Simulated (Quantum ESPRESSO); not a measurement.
# SiC (Moissanite 3C): converging a phonon run, part 2 of 4

Which settings are enough for the phonons of SiC (Moissanite 3C)?

Quantum ESPRESSO 7.5; DFT LDA, scalar-relativistic, plane waves, PseudoDojo norm-conserving pseudopotentials.

So far. Step 2 (A probe with smearing): A gap of 1.3 eV opens on this mesh, so the crystal is taken as an insulator; the start stands at -4.9 GPa. Step 4 (Ground state): The cell stands at 0.0060 GPa, close enough for phonons. The relaxed cell has a = 4.326 Å (conventional setting).

### Step 5. Zone-centre response

At q = 0 one unit cell holds all displacements; symmetry groups them into irreducible representations that are solved one by one. The response to a field gives ε∞ and the Born charges, which polar modes need.

The input, ph.in:

```
phonons
&inputph
   prefix = 'x'
   outdir = './tmp'
   fildyn = 'g.dyn'
   tr2_ph = 1.0d-18
   epsil = .true.
/
0.000000000000 0.000000000000 0.000000000000
```

Command:

```
$ OMP_NUM_THREADS=1 mpirun -n 4 ph.x -nk 4 -in ph.in > ph.out
```

The program printed:

```text
[banners, grids, parts of the stress and lines that vanish by symmetry left out]
[banner, memory and clock lines left out]
Program PHONON v.7.5

     ./tmp/x.save/

     IMPORTANT: XC functional enforced from input :
     Exchange-correlation= PW
                           (   1   4   0   0   0   0   0)
     Any further DFT definition will be discarded
     Please, verify this is what you really want

     G-vector sticks info

     Reading collected, re-writing distributed wavefunctions in ./tmp/

     Number and degeneracy of irreps per q-point
       N         xq(1)         xq(2)         xq(3)   N irreps
       1   0.000000000   0.000000000   0.000000000       2
        3   3

     Calculation of q =    0.0000000   0.0000000   0.0000000

     phonons

     bravais-lattice index     =            0
     lattice parameter (alat)  =       5.7799  a.u.
     unit-cell volume          =     136.5386 (a.u.)^3
     number of atoms/cell      =            2
     number of atomic types    =            2
     kinetic-energy cut-off    =      90.0000  Ry
     charge density cut-off    =     360.0000  Ry
     convergence threshold     =      1.0E-18
     beta                      =       0.7000
     number of iterations used =            4
     Exchange-correlation= PW
                           (   1   4   0   0   0   0   0)

     celldm(1)=    5.77994  celldm(2)=    0.00000  celldm(3)=    0.00000
     celldm(4)=    0.00000  celldm(5)=    0.00000  celldm(6)=    0.00000

     crystal axes: (cart. coord. in units of alat)
               a(1) = ( -0.7071  0.0000  0.7071 )
               a(2) = (  0.0000  0.7071  0.7071 )
               a(3) = ( -0.7071  0.7071  0.0000 )

     reciprocal axes: (cart. coord. in units 2 pi/alat)
               b(1) = ( -0.7071 -0.7071  0.7071 )
               b(2) = (  0.7071  0.7071  0.7071 )
               b(3) = ( -0.7071  0.7071 -0.7071 )

     Atoms inside the unit cell:

     Cartesian axes

     site n.  atom      mass           positions (alat units)
        1  Si     28.0850   tau(    1) = (    0.00000    0.00000    0.00000  )
        2  C      12.0110   tau(    2) = (   -0.35355    0.35355    0.35355  )

     Computing dynamical matrix for
                    q = (   0.0000000   0.0000000   0.0000000 )

     25 Sym.Ops. (with q -> -q+G )

     G cutoff =  304.6420  (  15665 G-vectors)     FFT grid: ( 36, 36, 36)
     number of k points=    72
                       cart. coord. in units 2pi/alat
        k(    1) = (   0.0000000   0.0000000   0.0000000), wk =   0.0011574
        k(    2) = (  -0.0589256   0.0589256  -0.0589256), wk =   0.0092593
        k(    3) = (  -0.1178511   0.1178511  -0.1178511), wk =   0.0092593
        [... further k-points left out ...]

     PseudoPot. # 1 for Si read from file:
     ./pseudo/Si.upf
     Pseudo is Norm-conserving + core correction, Zval =  4.0
     Using radial grid of 1510 points,  6 beta functions with:
                l(1) =   0
                l(2) =   0
                l(3) =   1
                l(4) =   1
                l(5) =   2
                l(6) =   2

     PseudoPot. # 2 for C  read from file:
     ./pseudo/C.upf
     Pseudo is Norm-conserving + core correction, Zval =  4.0
     Using radial grid of 1234 points,  4 beta functions with:
                l(1) =   0
                l(2) =   0
                l(3) =   1
                l(4) =   1

     Mode symmetry, T_d (-43m)  point group:

     Electric field:
     Dielectric constant
     Born effective charges as d Force / d E

     Atomic displacements:
     There are    2 irreducible representations

     Representation     1      3 modes -  To be done

     Representation     2      3 modes -  To be done

     Alpha used in Ewald sum =   2.8000

     Electric Fields Calculation

      iter #   1   av.it.:   6.8
      thresh= 1.000E-02 alpha_mix =  0.700 |ddv_scf|^2 =  7.689E-08

      iter #   2   av.it.:  11.5
      thresh= 2.773E-05 alpha_mix =  0.700 |ddv_scf|^2 =  7.599E-10

      iter #   3   av.it.:  11.8
      thresh= 2.757E-06 alpha_mix =  0.700 |ddv_scf|^2 =  4.045E-11

      iter #   4   av.it.:  11.9
      thresh= 6.360E-07 alpha_mix =  0.700 |ddv_scf|^2 =  2.774E-13

      iter #   5   av.it.:  11.2
      thresh= 5.267E-08 alpha_mix =  0.700 |ddv_scf|^2 =  3.791E-15

      iter #   6   av.it.:  11.1
      thresh= 6.157E-09 alpha_mix =  0.700 |ddv_scf|^2 =  5.979E-17

      iter #   7   av.it.:  11.7
      thresh= 7.732E-10 alpha_mix =  0.700 |ddv_scf|^2 =  1.743E-20

     End of electric fields calculation

          Dielectric constant in cartesian axis

          (       6.878850855      -0.000000000      -0.000000000 )
          (       0.000000000       6.878850855       0.000000000 )
          (      -0.000000000      -0.000000000       6.878850855 )

          Effective charges (d Force / dE) in cartesian axis without acoustic sum rule applied (asr)

           atom    1  Si    Mean Z*:        2.72195
      Ex  (        2.72195        0.00000        0.00000 )
      Ey  (        0.00000        2.72195       -0.00000 )
      Ez  (        0.00000       -0.00000        2.72195 )
           atom    2  C     Mean Z*:       -2.72347
      Ex  (       -2.72347        0.00000       -0.00000 )
      Ey  (        0.00000       -2.72347       -0.00000 )
      Ez  (       -0.00000       -0.00000       -2.72347 )

          Effective charges Sum: Mean:       -0.00151
             -0.00151        0.00000       -0.00000
              0.00000       -0.00151       -0.00000
             -0.00000       -0.00000       -0.00151

          Effective charges (d Force / dE) in cartesian axis with asr applied:
           atom    1  Si    Mean Z*:        2.72271
      E*x (        2.72271       -0.00000        0.00000 )
      E*y (       -0.00000        2.72271        0.00000 )
      E*z (        0.00000        0.00000        2.72271 )
           atom    2  C     Mean Z*:       -2.72271
      E*x (       -2.72271        0.00000       -0.00000 )
      E*y (        0.00000       -2.72271       -0.00000 )
      E*z (       -0.00000       -0.00000       -2.72271 )

     Representation #   1 modes #   1   2   3

     Self-consistent Calculation

      iter #   1   av.it.:   7.3
      thresh= 1.000E-02 alpha_mix =  0.700 |ddv_scf|^2 =  2.144E-07

      iter #   2   av.it.:  11.8
      thresh= 4.631E-05 alpha_mix =  0.700 |ddv_scf|^2 =  2.194E-09

      iter #   3   av.it.:  12.0
      thresh= 4.684E-06 alpha_mix =  0.700 |ddv_scf|^2 =  4.774E-11

      iter #   4   av.it.:  12.1
      thresh= 6.909E-07 alpha_mix =  0.700 |ddv_scf|^2 =  2.469E-13

      iter #   5   av.it.:  11.6
      thresh= 4.969E-08 alpha_mix =  0.700 |ddv_scf|^2 =  5.016E-15

      iter #   6   av.it.:  11.8
      thresh= 7.083E-09 alpha_mix =  0.700 |ddv_scf|^2 =  2.769E-17

      iter #   7   av.it.:  11.7
      thresh= 5.262E-10 alpha_mix =  0.700 |ddv_scf|^2 =  1.653E-19

     End of self-consistent calculation

     Convergence has been achieved

     Representation #   2 modes #   4   5   6

     Self-consistent Calculation

      iter #   1   av.it.:   5.9
      thresh= 1.000E-02 alpha_mix =  0.700 |ddv_scf|^2 =  6.230E-09

      iter #   2   av.it.:  11.8
      thresh= 7.893E-06 alpha_mix =  0.700 |ddv_scf|^2 =  2.873E-10

      iter #   3   av.it.:  11.7
      thresh= 1.695E-06 alpha_mix =  0.700 |ddv_scf|^2 =  1.031E-11

      iter #   4   av.it.:  11.9
      thresh= 3.212E-07 alpha_mix =  0.700 |ddv_scf|^2 =  6.694E-14

      iter #   5   av.it.:  12.0
      thresh= 2.587E-08 alpha_mix =  0.700 |ddv_scf|^2 =  1.741E-15

      iter #   6   av.it.:  12.2
      thresh= 4.172E-09 alpha_mix =  0.700 |ddv_scf|^2 =  5.129E-18

      iter #   7   av.it.:  11.8
      thresh= 2.265E-10 alpha_mix =  0.700 |ddv_scf|^2 =  1.599E-19

     End of self-consistent calculation

     Convergence has been achieved

     Number of q in the star =    1
     List of q in the star:
          1   0.000000000   0.000000000   0.000000000

          Dielectric constant in cartesian axis

          (       6.878850855      -0.000000000      -0.000000000 )
          (       0.000000000       6.878850855       0.000000000 )
          (      -0.000000000      -0.000000000       6.878850855 )

          Effective charges (d Force / dE) in cartesian axis without acoustic sum rule applied (asr)

           atom    1  Si    Mean Z*:        2.72195
      Ex  (        2.72195        0.00000        0.00000 )
      Ey  (        0.00000        2.72195       -0.00000 )
      Ez  (        0.00000       -0.00000        2.72195 )
           atom    2  C     Mean Z*:       -2.72347
      Ex  (       -2.72347        0.00000       -0.00000 )
      Ey  (        0.00000       -2.72347       -0.00000 )
      Ez  (       -0.00000       -0.00000       -2.72347 )

          Effective charges Sum: Mean:       -0.00151
             -0.00151        0.00000       -0.00000
              0.00000       -0.00151       -0.00000
             -0.00000       -0.00000       -0.00151

          Effective charges (d Force / dE) in cartesian axis with asr applied:
           atom    1  Si    Mean Z*:        2.72271
      E*x (        2.72271       -0.00000        0.00000 )
      E*y (       -0.00000        2.72271        0.00000 )
      E*z (        0.00000        0.00000        2.72271 )
           atom    2  C     Mean Z*:       -2.72271
      E*x (       -2.72271        0.00000       -0.00000 )
      E*y (        0.00000       -2.72271       -0.00000 )
      E*z (       -0.00000       -0.00000       -2.72271 )

     Diagonalizing the dynamical matrix

     q = (    0.000000000   0.000000000   0.000000000 )

 **************************************************************************
     freq (    1) =      -0.028412 [THz] =      -0.947737 [cm-1]
     freq (    2) =      -0.028412 [THz] =      -0.947737 [cm-1]
     freq (    3) =      -0.028412 [THz] =      -0.947737 [cm-1]
     freq (    4) =      23.926420 [THz] =     798.099477 [cm-1]
     freq (    5) =      23.926420 [THz] =     798.099477 [cm-1]
     freq (    6) =      23.926420 [THz] =     798.099477 [cm-1]
 **************************************************************************

     Mode symmetry, T_d (-43m)  point group:

     freq (   1-   3) =         -0.9  [cm-1]   --> T_2  G_15 P_4   I+R
     freq (   4-   6) =        798.1  [cm-1]   --> T_2  G_15 P_4   I+R
```

It took 57 s on 4 MPI ranks of Arm Neoverse V2, shared host; 3.8 min of CPU time.

Read from the output:

```
miss of the charge sum rule                                       : 0.001520 e
largest acoustic frequency at the zone centre before the sum rule : -0.95 cm⁻¹
highest optical zone-centre mode (no LO-TO term)                  : 798.1 cm⁻¹
lowest optical zone-centre mode                                   : 798.1 cm⁻¹
mean high-frequency dielectric constant                           : 6.879
largest Born charge in size (third of the trace)                  : 2.724 e
```

Born charge (rows field, columns displacement), before the sum rule (e), principal values of the symmetric part by kind of site:

| atom | atoms with these values | low | middle | high | mean |
| --- | --- | --- | --- | --- | --- |
| Si1 | 1 | 2.72 | 2.72 | 2.72 | 2.72 |
| C2 | 1 | -2.72 | -2.72 | -2.72 | -2.72 |

In full for C2:

```
-2.72  0.00  0.00
 0.00 -2.72  0.00
 0.00  0.00 -2.72
```

High-frequency dielectric tensor:

```
6.88 0.00 0.00
0.00 6.88 0.00
0.00 0.00 6.88
```

The acoustic modes at Γ come out as far as 0.9 cm⁻¹ from zero, where they should vanish, a small numerical error; the Born charges miss their sum rule by 0.0015 e, which is good.

### Step 6. Modes with the sum rule

A rigid shift of the crystal must cost nothing, but grids and finite bases break this; the acoustic sum rule is imposed before the matrix is diagonalised again. With Born charges the intensities follow, and the static dielectric tensor.

The input, dynmat.in:

```
&input
   fildyn = 'g.dyn'
   asr = 'simple'
   fileig = 'dynmat.eig'
   lperm = .true.
/
```

Command:

```
$ dynmat.x -in dynmat.in > dynmat.out
```

The program printed:

```text
[banner, memory and clock lines left out]
Program DYNMAT v.7.5

     Reading Dynamical Matrix from file g.dyn
     ...Force constants read
     ...epsilon and Z* read
     A direction for q was not specified:TO-LO splitting will be absent

     Polarizability (A^3 units)
     multiply by 0.337882 for Clausius-Mossotti correction
         9.465455    0.000000   -0.000000
        -0.000000    9.465455   -0.000000
        -0.000000    0.000000    9.465455

     IR activities are in (D/A)^2/amu units

# mode   [cm-1]    [THz]      IR
    1      0.00    0.0000    0.0000
    2      0.00    0.0000    0.0000
    3      0.00    0.0000    0.0000
    4    798.10   23.9265   20.3291
    5    798.10   23.9265   20.3291
    6    798.10   23.9265   20.3291

Electronic dielectric permittivity tensor (relative, adimensional)
         6.878851    0.000000   -0.000000
        -0.000000    6.878851   -0.000000
        -0.000000    0.000000    6.878851

 ... with zone-center polar mode contributions
        10.243174    0.000000    0.000000
         0.000000   10.243174    0.000000
         0.000000    0.000000   10.243174
```

The job ended after 0.47 s (1 thread).

This step gave:

```
mean static dielectric constant : 10.24
```

Unit eigenvectors of the mass-weighted matrix after the sum rule; no LO-TO term. Modes at Γ, with each element's share of the kinetic energy:

| mode | frequency (cm⁻¹) | symmetry | Si % | C % |
| --- | --- | --- | --- | --- |
| 1 | 0.0 | acoustic | 70 | 30 |
| 2 | 0.0 | acoustic | 70 | 30 |
| 3 | 0.0 | acoustic | 70 | 30 |
| 4 | 798.1 | T2 | 30 | 70 |
| 5 | 798.1 | T2 | 30 | 70 |
| 6 | 798.1 | T2 | 30 | 70 |

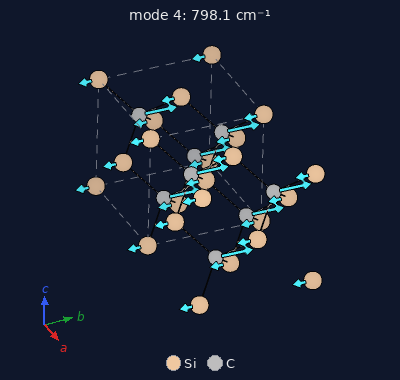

Displacement patterns of mode 4 at Γ; arrows are exaggerated. Bonds to atoms that aren't drawn are left out. 2×1×1 conventional cells are drawn. Some periodic images of atoms are drawn too.

Degenerate modes summed, no LO-TO term. Lines of the infrared spectrum (strongest = 100):

| position (cm⁻¹) | lines merged | label | IR intensity, relative |
| --- | --- | --- | --- |
| 798 | 3 | T2 | 100 |

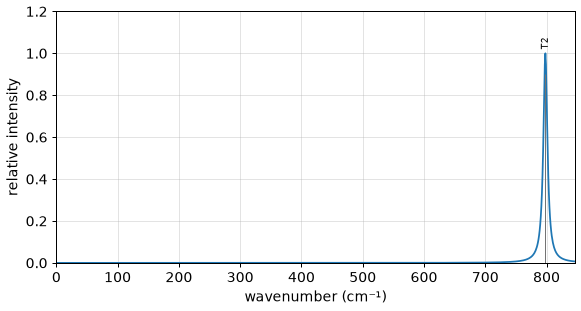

The infrared spectrum, broadened with Lorentzians of width 8 cm⁻¹; bars mark the lines.

Static dielectric tensor (ions relaxed, fixed cell):

```
10.24  0.00  0.00
 0.00 10.24  0.00
 0.00  0.00 10.24
```

The rule moves no optical mode by more than 0.1 cm⁻¹.

### Step 7. The LO-TO splitting (1 0 0)

A longitudinal polar mode sets up a macroscopic field that stiffens it; the term hangs on the direction from which q goes to zero.

The input, dynmat.in:

```
&input
   fildyn = 'g.dyn'
   asr = 'simple'
   fileig = 'dynmat.eig'
   q(1) = 1.0
   q(2) = 0.0
   q(3) = 0.0
/
```

Command:

```
$ dynmat.x -in dynmat.in > dynmat.out
```

The program printed:

```text
[banner, memory and clock lines left out]
Program DYNMAT v.7.5

     Reading Dynamical Matrix from file g.dyn
     ...Force constants read
     ...epsilon and Z* read

     Polarizability (A^3 units)
     multiply by 0.337882 for Clausius-Mossotti correction
         9.465455    0.000000   -0.000000
        -0.000000    9.465455   -0.000000
        -0.000000    0.000000    9.465455

     IR activities are in (D/A)^2/amu units

# mode   [cm-1]    [THz]      IR
    1     -0.00   -0.0000    0.0000
    2      0.00    0.0000    0.0000
    3      0.00    0.0000    0.0000
    4    798.10   23.9265   20.3291
    5    798.10   23.9265   20.3291
    6    973.91   29.1970   20.3291
```

The job ended after 0.47 s (1 thread).

This step gave:

* highest mode moved by the LO-TO term: 973.9 cm⁻¹

Zone-centre frequencies as printed; negative means imaginary. Modes:

| mode | frequency (cm⁻¹) |
| --- | --- |
| 1 | 0 |
| 2 | 0 |
| 3 | 0 |
| 4 | 798.1 |
| 5 | 798.1 |
| 6 | 973.9 |

The field moves one mode, from 798 to 974 cm⁻¹; the others stay.

### Step 8. Ground state, k mesh 4×4×4

The response is a sum over the zone, so the k mesh is scanned at a fixed cell.

The input, scf.in:

```
&control
   calculation = 'scf'
   prefix = 'x'
   outdir = './tmp'
   pseudo_dir = './pseudo'
   tprnfor = .true.
   tstress = .true.
/
&system
   ibrav = 0
   nat = 2
   ntyp = 2
   ecutwfc = 90.0
   occupations = 'fixed'
   nbnd = 6
/
&electrons
   conv_thr = 1.0d-12
   mixing_beta = 0.7
   electron_maxstep = 100
/
ATOMIC_SPECIES
 Si     28.0850  Si.upf
 C      12.0110  C.upf
CELL_PARAMETERS angstrom
    -2.162766515    0.000000000    2.162766515
     0.000000000    2.162766515    2.162766515
    -2.162766515    2.162766515    0.000000000
ATOMIC_POSITIONS crystal
 Si     0.000000000   0.000000000   0.000000000
 C      0.250000000   0.250000000   0.250000000
K_POINTS automatic
 4 4 4 0 0 0
```

Command:

```
$ OMP_NUM_THREADS=1 mpirun -n 4 pw.x -nk 4 -in scf.in > scf.out
```

The program printed:

```text
[banners, grids, parts of the stress and lines that vanish by symmetry left out]
[banner, memory and clock lines left out]
Program PWSCF v.7.5

[...]
kinetic-energy cutoff     =      90.0000  Ry
     charge density cutoff     =     360.0000  Ry
     scf convergence threshold =      1.0E-12
[...]
Exchange-correlation= SLA  PW   NOGX NOGC
                           (   1   4   0   0   0   0   0)
[...]
24 Sym. Ops. (no inversion) found
[...]
number of k points=     8
[...]
End of self-consistent calculation
[...]
highest occupied, lowest unoccupied level (ev):     9.5937   10.8486
!    total energy              =     -20.62439484 Ry
[...]
convergence has been achieved in  16 iterations
[...]
atom    1 type  1   force =     0.00000000   -0.00000000   -0.00000000
     atom    2 type  2   force =    -0.00000000    0.00000000    0.00000000
     Total force =     0.000000     Total SCF correction =     0.000000
[...]
total   stress  (Ry/bohr**3)                   (kbar)     P=        4.14
[...]
XML data file, charge density, pseudopotentials, collected wavefunctions
```

Run time: 1.6 s. Hardware: 4 MPI ranks; 6.2 s of CPU time.

### Step 9. Zone-centre response, k mesh 4×4×4

It starts from a fresh copy of the ground state of step 8.

Edit ph.in of step 5 so:

```diff
@@ -4,3 +4,3 @@
    outdir = './tmp'
-   fildyn = 'g.dyn'
+   fildyn = 's.dyn'
    tr2_ph = 1.0d-18
```

Command:

```
$ OMP_NUM_THREADS=1 mpirun -n 4 ph.x -nk 4 -in ph.in > ph.out
```

The program printed:

```text
[banners, grids, parts of the stress and lines that vanish by symmetry left out]
[banner, memory and clock lines left out]
Program PHONON v.7.5

[...]
Exchange-correlation= PW
                           (   1   4   0   0   0   0   0)
[...]
kinetic-energy cut-off    =      90.0000  Ry
     charge density cut-off    =     360.0000  Ry
     convergence threshold     =      1.0E-18
[...]
Exchange-correlation= PW
                           (   1   4   0   0   0   0   0)
[...]
q = (   0.0000000   0.0000000   0.0000000 )
     25 Sym.Ops. (with q -> -q+G )
     G cutoff =  304.6420  (  15665 G-vectors)     FFT grid: ( 36, 36, 36)
     number of k points=     8
[...]
Mode symmetry, T_d (-43m)  point group:
[...]
Dielectric constant
[...]
End of electric fields calculation
          Dielectric constant in cartesian axis
          (       9.313470631       0.000000000       0.000000000 )
[...]
Ey  (       -0.00000        2.46511        0.00000 )
      Ez  (        0.00000        0.00000        2.46511 )
           atom    2  C     Mean Z*:       -3.46212
      Ex  (       -3.46212       -0.00000       -0.00000 )
      Ey  (       -0.00000       -3.46212       -0.00000 )
      Ez  (       -0.00000       -0.00000       -3.46212 )
          Effective charges Sum: Mean:       -0.99701
[...]
Effective charges (d Force / dE) in cartesian axis with asr applied:
           atom    1  Si    Mean Z*:        2.96362
[...]
atom    2  C     Mean Z*:       -2.96362
[...]
q = (    0.000000000   0.000000000   0.000000000 )
[...]
freq (    1) =       0.015399 [THz] =       0.513649 [cm-1]
     freq (    2) =       0.015399 [THz] =       0.513649 [cm-1]
     freq (    3) =       0.015399 [THz] =       0.513649 [cm-1]
     freq (    4) =      24.006239 [THz] =     800.761942 [cm-1]
     freq (    5) =      24.006239 [THz] =     800.761942 [cm-1]
     freq (    6) =      24.006239 [THz] =     800.761942 [cm-1]
[...]
Mode symmetry, T_d (-43m)  point group:
     freq (   1-   3) =          0.5  [cm-1]   --> T_2  G_15 P_4   I+R
     freq (   4-   6) =        800.8  [cm-1]   --> T_2  G_15 P_4   I+R
```

It took 8.3 s on 4 MPI ranks; 33 s of CPU time.

(Continued in part 3 of 4.)

[Host names and launcher messages were left out of these logs when they were recorded.]

[Logs are printed without paths, hosts, clocks, repeated set-up lines and the standing remarks that a program may print on its own settings, such as how far it seeks lower states.]

[Hosts, paths, dates, database ids (printed as entryN), source tags and the programs' standing remarks are cut or masked in the printed files.]
